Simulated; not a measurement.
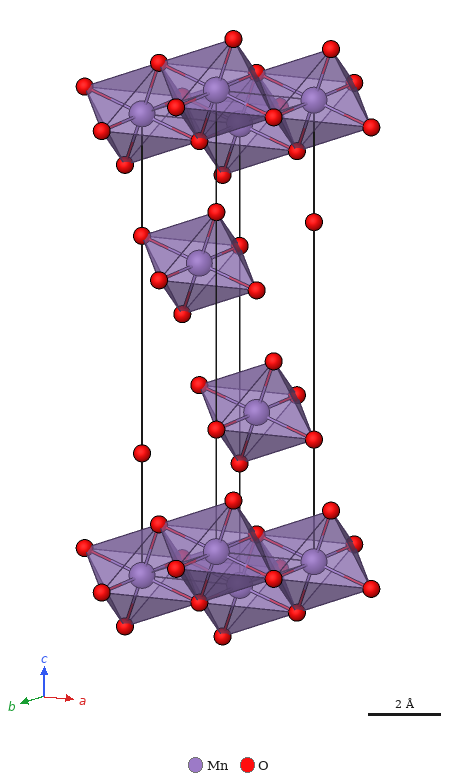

The structure as given in the input (polyhedral view of the cell 3 times as large as that of the calculation, set on its symmetry axes, seen at an oblique angle; polyhedra are completed across the faces of the cell).

Geometry relaxation, with input and output: MnO₂ (part 1 of 2)

System: MnO₂ (R-3m, 3 atoms in the cell).
Method: DFT PBE+U+D3(BJ), scalar-relativistic, plane waves, PAW, Ueff = 3.9 eV on Mn d, spin-polarised.

The structure derives from a Materials Project entry. Figures and captions count atoms from 1; the log counts them from 0 in places.

Input file
```yaml
crystal:
  lattice:
    - [1.4284348394, 0.824707239, 4.5839315268]
    - [-1.4284348394, 0.824707239, 4.5839315268]
    - [0.0, -1.6494144781, 4.5839315268]
  atoms:
    - { symbol: Mn, position: [0.0, 0.0, 0.0], spin: 3.03 }
    - { symbol: O, position: [0.26436449, 0.26436449, 0.26436449] }
    - { symbol: O, position: [0.73563551, 0.73563551, 0.73563551] }
basis:
  ecutwfc: 520.0
kpoints:
  mp_grid: { grid: [9, 9, 9] }
hamiltonian:
  xc: pbe
  dispersion: d3bj
  hubbard: { sites: [{ species: Mn, l: d, u_eff: 3.9 }] }
scf:
  occupations: { method: gaussian, width: 0.1 }
output:
  forces: true
  stress: true
  eigenvalues: true
  populations: true
magnetization:
  spin_polarized: true
relax:
  adjacent_minimum: "off"
  f_tol: 0.05
  max_steps: 80
  cell: { stress_tol: 0.5 }
```

Run on 1 thread of Arm Neoverse V1, 24 GiB of memory available, shared host.

Command:
```bash
dft run input.yaml --threads 1 --pin off --max-ram 2048MiB --backend cpu --events-out ev --progress --plain --runs-dir out
```

Log
```
basis.fft_grid_basis auto: the FFT boxes are laid along the combinations [[1, 0, -1], [0, 1, -1], [0, 0, 1]] of the cell's own vectors, 2.857, 2.857 and 4.872 Å long. The dense box has 24×24×40 points. Along the cell's own vectors, as sized, it would have 40×40×40, 2.78 times as many. Of the 12 symmetry operations that the crystal satisfies within crystal.symmetry.tolerance (time reversal apart; of a slab, those that keep its plane) the dense box along the cell's own vectors carries 12, and the one as laid loses 8 of those. basis.fft_grid_basis: typed keeps the cell's own vectors: state it where this run's energies or levels are differenced outside the engine with another run's, or held beside a run that keeps those vectors.
Mn: projections on atomic orbitals take those of the free atom [Ne] 3s2 3p6 3d5 4s2, of charge +0.00 (hamiltonian.pseudopotentials.projection_atoms); the dataset's partial waves leave at most 9.0e-7 of an orbital's norm unspanned inside its sphere
O: projections on atomic orbitals take those of the free atom [He] 2s2 2p4, of charge +0.00 (hamiltonian.pseudopotentials.projection_atoms); the dataset's partial waves leave at most 1.9e-8 of an orbital's norm unspanned inside its sphere
Engine: dft, aarch64-unknown-linux-gnu
Pseudopotentials: kind: paw
Pseudopotential: Mn, paw, valence charge 15, recommended cutoff 420 eV (normal), Mn.paw
Pseudopotential: O, paw, valence charge 6, recommended cutoff 420 eV (normal), O.paw
Functional definition: PBE
  parameter kappa = 0.804
  parameter beta = 0.06672455060314922
  exchange = pbe_x(kappa = kappa, mu = beta*pi^2/3)
  correlation = pbe_c(beta = beta)
Crystal: 3 atoms, lattice volume = 32.400 Å³
Basis set: ecut = 520 eV, 863 PW (Γ), FFT grids on a1−a3, a2−a3, a3, exchange–correlation on 48×48×80 points (8 copies of the dense FFT grid, shifted against one another)
Bands: 20, of which v1, the nominal top of the filled ones, is band 14 counted from 1 (13 counted from 0)
Symmetry: 12 space group operations
Space group: R-3m (ITA 166), of the structure as read, at distance tolerance 3.2e-5 Å
Magnetic group: BNS 166.97 (UNI 1327), of the structure as read, at distance tolerance 3.2e-5 Å
k-points: 85 of 729
Non-local potential: Mn, projectors of the file, l = 0: 3, l = 1: 2, l = 2: 3, l = 3: 1
Non-local potential: O, projectors of the file, l = 0: 2, l = 1: 2, l = 2: 1
PAW form: soft (Blöchl's): semilocal exchange-correlation on the pseudo side does not see the compensation charge
PAW one-centre angular grid: Mn, 590 points (default); XC on 64 Gauss nodes
PAW one-centre angular grid: O, 110 points (default); XC on 64 Gauss nodes
Initial density: superposition of atomic densities (chi_scale 0.1, normalization cell, long waves kept (reshape's long-wave potential 0.12 eV rms))
Starting moments: Σ|m| = 3.03 μB on 1 of 3 sites
Initial wavefunctions: pseudopotential atomic-orbital guess
Functional: x = pbe(κ = 0.804, μ = 0.2195149727645171), c = pbe(β = 0.06672455060314922)
SCF iter   1: F=—  HF=-5032.886102 eV  |F-HF|=—  |Δ(HF+E_count)|=         —  Δρ=1.49e-1 (↑1.49e-1 ↓8.82e-2)  dr2=1.94e1  dr2_m=4.28e-1  M=2.938 μB ∫|m|=3.168 μB  β_m=1.00  ethr=3.10e-3  ⟨swp⟩=5.9  Hψ=14915  notcnv=0
preconditioner: auto → none  [metal: Δε(μ)=0.011 eV  Ē_g=13.948 eV  σ=0.100 eV  W_gap=0.06  n_scr=8 (ndim 8)  ℏωp=28.4 eV  f_vac=0.073  D(μ)=0.74/eV (n_scr^D=2)  sad-step TF]
SCF iter   2: F=—  HF=-5031.244558 eV  |F-HF|=—  |Δ(HF+E_count)|=    1.64e0  Δρ=5.51e-2 (↑3.67e-2 ↓5.51e-2)  dr2=1.47e0  dr2_m=2.17e-1  M=3.000 μB ∫|m|=3.516 μB  β_m=1.00  ethr=3.10e-3  ⟨swp⟩=3.3  Hψ=8564  notcnv=0  defer=286
SCF iter   3: F=—  HF=-5031.170394 eV  |F-HF|=—  |Δ(HF+E_count)|=   7.42e-2  Δρ=2.32e-2 (↑2.09e-2 ↓2.32e-2)  dr2=3.81e-1  dr2_m=3.82e-3  M=3.000 μB ∫|m|=3.578 μB  β_m=1.00  ethr=3.10e-3  ⟨swp⟩=3.0  Hψ=6422  notcnv=0  defer=294
SCF iter   4: F=—  HF=-5031.330562 eV  |F-HF|=—  |Δ(HF+E_count)|=   1.60e-1  Δρ=8.75e-3 (↑8.20e-3 ↓8.75e-3)  dr2=2.58e-2  dr2_m=7.58e-4  M=3.000 μB ∫|m|=3.584 μB  β_m=0.30  ethr=1.41e-3  ⟨swp⟩=2.9  Hψ=5778  notcnv=0  defer=294
Mixer restart at iter 4: flushing history
spin-set hold released at iteration 4 (site moments contracting): the magnetisation degrees of freedom join the quasi-Newton model from the next iteration; the mixer history was flushed
SCF iter   5: F=—  HF=-5031.434260 eV  |F-HF|=—  |Δ(HF+E_count)|=         —  Δρ=6.36e-3 (↑6.36e-3 ↓6.26e-3)  dr2=1.98e-2  dr2_m=2.62e-4  M=3.000 μB ∫|m|=3.567 μB  β_m=0.30  ethr=9.56e-5  ⟨swp⟩=2.3  Hψ=4948  notcnv=0  defer=294
Mixer restart at iter 5: flushing history
SCF iter   6: F=—  HF=-5031.490095 eV  |F-HF|=—  |Δ(HF+E_count)|=   5.58e-2  Δρ=4.26e-3 (↑4.26e-3 ↓4.06e-3)  dr2=6.06e-3  dr2_m=2.89e-4  M=3.000 μB ∫|m|=3.554 μB  β_m=0.61  ethr=7.34e-5  ⟨swp⟩=2.1  Hψ=4465  notcnv=0  defer=294
SCF iter   7: F=—  HF=-5031.579254 eV  |F-HF|=—  |Δ(HF+E_count)|=   8.92e-2  Δρ=1.55e-2 (↑1.55e-2 ↓8.12e-3)  dr2=1.70e-1  dr2_m=4.56e-3  M=3.000 μB ∫|m|=3.489 μB  β_m=0.34  ethr=2.25e-5  ⟨swp⟩=2.0  Hψ=6320  notcnv=0  defer=301  recentre
SCF iter   8: F=—  HF=-5031.554279 eV  |F-HF|=—  |Δ(HF+E_count)|=   2.50e-2  Δρ=2.11e-3 (↑2.11e-3 ↓1.79e-3)  dr2=2.55e-4  dr2_m=9.73e-4  M=3.000 μB ∫|m|=3.502 μB  β_m=0.70  ethr=2.25e-5  ⟨swp⟩=2.0  Hψ=7007  notcnv=0  defer=317
SCF iter   9: F=—  HF=-5031.558207 eV  |F-HF|=—  |Δ(HF+E_count)|=   3.93e-3  Δρ=1.84e-3 (↑1.84e-3 ↓6.77e-4)  dr2=6.47e-4  dr2_m=3.74e-4  M=3.000 μB ∫|m|=3.458 μB  β_m=0.83  ethr=9.46e-7  ⟨swp⟩=2.0  Hψ=5745  notcnv=0  defer=317
SCF iter  10: F=—  HF=-5031.558551 eV  |F-HF|=—  |Δ(HF+E_count)|=   3.45e-4  Δρ=7.39e-4 (↑7.39e-4 ↓6.43e-4)  dr2=1.71e-4  dr2_m=7.37e-5  M=3.000 μB ∫|m|=3.436 μB  β_m=0.76  ethr=9.46e-7  ⟨swp⟩=2.7  Hψ=5532  notcnv=0  defer=317
SCF iter  11: F=—  HF=-5031.558531 eV  |F-HF|=—  |Δ(HF+E_count)|=   2.06e-5  Δρ=1.37e-4 (↑1.37e-4 ↓7.47e-5)  dr2=5.85e-6  dr2_m=1.67e-6  M=3.000 μB ∫|m|=3.428 μB  β_m=0.77  ethr=6.34e-7  ⟨swp⟩=2.3  Hψ=5418  notcnv=0  defer=317
SCF iter  12: F=—  HF=-5031.558531 eV  |F-HF|=—  |Δ(HF+E_count)|=   6.27e-7  Δρ=3.40e-5 (↑3.40e-5 ↓2.76e-5)  dr2=8.05e-7  dr2_m=8.29e-8  M=3.000 μB ∫|m|=3.427 μB  β_m=0.89  ethr=2.17e-8  ⟨swp⟩=2.3  Hψ=4873  notcnv=0  defer=317
iter 13 did not close the SCF: its close was put off until two iterations running show no level that it waits for move by more than its bar (scf_convergence_deferred on its scf_iter line)
SCF iter  13: F=-5031.558531 eV  HF=-5031.558531 eV  |F-HF|=2.85e-10  |Δ(HF+E_count)|=   6.24e-8  Δρ=2.97e-6 (↑2.81e-6 ↓2.97e-6)  dr2=1.46e-9  dr2_m=1.73e-9  M=3.000 μB ∫|m|=3.427 μB  β_m=0.91  ethr=3.70e-10  ⟨swp⟩=8.9  Hψ=19206  notcnv=0
iter 14 did not close the SCF: its close was put off until two iterations running show no level that it waits for move by more than its bar (scf_convergence_deferred on its scf_iter line)
SCF iter  14: F=-5031.558531 eV  HF=-5031.558531 eV  |F-HF|=1.72e-10  |Δ(HF+E_count)|=  7.99e-10  Δρ=6.52e-7 (↑6.19e-7 ↓6.52e-7)  dr2=2.00e-10  dr2_m=6.02e-11  M=3.000 μB ∫|m|=3.427 μB  β_m=0.95  ethr=5.41e-12  ⟨swp⟩=1.5  Hψ=8859  notcnv=0
SCF iter  15: F=-5031.558531 eV  HF=-5031.558531 eV  |F-HF|=2.82e-11  |Δ(HF+E_count)|=  5.00e-11  Δρ=2.73e-7 (↑2.73e-7 ↓1.52e-7)  dr2=3.35e-11  dr2_m=3.73e-12  M=3.000 μB ∫|m|=3.427 μB  ethr=1.00e-12  ⟨swp⟩=1.0  Hψ=8853  notcnv=0
SCF 1 converged in 15 iterations: F = -5031.558531 eV  dr2 = 3.35e-11
  greatest PAW one-centre occupation: 1.000 electrons in one spin orbital (limit 2), on the Mn atom at site 0 (counted from 0), in its partial waves of l = 1
relax step   1: F+E_penalty+E_count = -5031.55853141 eV  Δ(F+E_penalty+E_count) = +0.000e0 eV  max|allowed force component| = 4.678e-1 eV/Å  Δτ_max = 0.0000 Å  P = +8.115 GPa  Ω = 32.400 Å³  (15 SCF iters, dr2 threshold 1.00e-7 eV, accepted)
Crystal: 3 atoms, lattice volume = 33.104 Å³
Basis set: ecut = 520 eV, 911 PW (Γ), FFT grids on a1−a3, a2−a3, a3, exchange–correlation on 48×48×80 points (8 copies of the dense FFT grid, shifted against one another)
Initial density: handed on by an earlier stage of this run
Starting moments: Σ|m| = 3.03 μB on 1 of 3 sites; this step starts from the density that it was given
Initial wavefunctions: those handed on with the density
iter 1 solved again at ethr=8.78e-6 eV; its pass at ethr=3.10e-3 eV (dr2=2.37e-3 eV) is discarded
SCF iter   1: F=—  HF=-5031.585996 eV  |F-HF|=—  |Δ(HF+E_count)|=         —  Δρ=2.34e-3 (↑2.34e-3 ↓1.18e-3)  dr2=2.41e-3  dr2_m=5.47e-4  M=3.000 μB ∫|m|=3.465 μB  β_m=0.30  ethr=8.78e-6  ⟨swp⟩=1.7  Hψ=18303  notcnv=0
preconditioner: auto → none  [insulator: Δε(μ)=1.827 eV  Ē_g=14.262 eV  σ=0.100 eV  W_gap=1.00  n_scr=8 (ndim 8)  ℏωp=28.1 eV  f_vac=0.177  D(μ)=0.00/eV (n_scr^D=0)  ε∞_Penn≈4.9]
SCF iter   2: F=—  HF=-5031.585622 eV  |F-HF|=—  |Δ(HF+E_count)|=   3.74e-4  Δρ=1.49e-3 (↑1.49e-3 ↓1.09e-3)  dr2=4.47e-4  dr2_m=4.30e-4  M=3.000 μB ∫|m|=3.470 μB  β_m=0.48  ethr=8.78e-6  ⟨swp⟩=2.2  Hψ=4284  notcnv=0
SCF iter   3: F=—  HF=-5031.586086 eV  |F-HF|=—  |Δ(HF+E_count)|=   4.63e-4  Δρ=1.86e-3 (↑1.86e-3 ↓2.03e-4)  dr2=9.19e-4  dr2_m=2.87e-4  M=3.000 μB ∫|m|=3.482 μB  β_m=0.53  ethr=1.66e-6  ⟨swp⟩=2.0  Hψ=4675  notcnv=0
SCF iter   4: F=—  HF=-5031.586279 eV  |F-HF|=—  |Δ(HF+E_count)|=   1.93e-4  Δρ=1.42e-3 (↑5.30e-4 ↓1.42e-3)  dr2=1.14e-3  dr2_m=7.82e-5  M=3.000 μB ∫|m|=3.487 μB  β_m=0.45  ethr=1.66e-6  ⟨swp⟩=2.0  Hψ=5604  notcnv=0
SCF iter   5: F=—  HF=-5031.586241 eV  |F-HF|=—  |Δ(HF+E_count)|=   3.77e-5  Δρ=7.15e-4 (↑1.06e-4 ↓7.15e-4)  dr2=2.04e-4  dr2_m=3.13e-5  M=3.000 μB ∫|m|=3.495 μB  β_m=0.60  ethr=1.66e-6  ⟨swp⟩=1.6  Hψ=4112  notcnv=0
SCF iter   6: F=—  HF=-5031.586254 eV  |F-HF|=—  |Δ(HF+E_count)|=   1.23e-5  Δρ=1.74e-4 (↑6.44e-5 ↓1.74e-4)  dr2=1.08e-5  dr2_m=2.05e-6  M=3.000 μB ∫|m|=3.503 μB  β_m=0.63  ethr=7.57e-7  ⟨swp⟩=1.6  Hψ=3816  notcnv=0
iter 7 did not close the SCF: its close was put off for a magnetic moment that had not settled (scf_convergence_deferred on its scf_iter line)
SCF iter   7: F=-5031.586256 eV  HF=-5031.586255 eV  |F-HF|=1.60e-7  |Δ(HF+E_count)|=   1.72e-6  Δρ=2.53e-5 (↑2.53e-5 ↓2.30e-5)  dr2=2.31e-8  dr2_m=1.61e-7  M=3.000 μB ∫|m|=3.505 μB  β_m=0.81  ethr=1.11e-9  ⟨swp⟩=4.4  Hψ=16678  notcnv=0
SCF iter   8: F=-5031.586256 eV  HF=-5031.586256 eV  |F-HF|=6.05e-9  |Δ(HF+E_count)|=   3.02e-7  Δρ=4.94e-6 (↑4.94e-6 ↓3.95e-6)  dr2=5.96e-10  dr2_m=5.49e-9  M=3.000 μB ∫|m|=3.506 μB  ethr=8.56e-11  ⟨swp⟩=2.0  Hψ=11954  notcnv=0
SCF 2 converged in 8 iterations: F = -5031.586256 eV  dr2 = 5.96e-10
  greatest PAW one-centre occupation: 1.000 electrons in one spin orbital (limit 2), on the Mn atom at site 0 (counted from 0), in its partial waves of l = 0
relax step   2: F+E_penalty+E_count = -5031.58625568 eV  Δ(F+E_penalty+E_count) = -2.772e-2 eV  max|allowed force component| = 3.002e-1 eV/Å  Δτ_max = 0.0045 Å  P = +4.143 GPa  Ω = 33.104 Å³  energy of the carried Pulay correction = -1.671e-4 eV  (8 SCF iters, dr2 threshold 3.00e-7 eV, accepted)
Crystal: 3 atoms, lattice volume = 33.495 Å³
Basis set: ecut = 520 eV, 905 PW (Γ), FFT grids on a1−a3, a2−a3, a3, exchange–correlation on 48×48×80 points (8 copies of the dense FFT grid, shifted against one another)
iter 1 solved again at ethr=2.02e-5 eV; its pass at ethr=3.10e-3 eV (dr2=5.45e-3 eV) is discarded
```

Cost: the PBE+U+D3(BJ) cell relaxation behind this (3 atoms in its input) took 52 s of wall time on one thread of Arm Neoverse V1. The machine was shared, so the time is rough. The program was a development build.
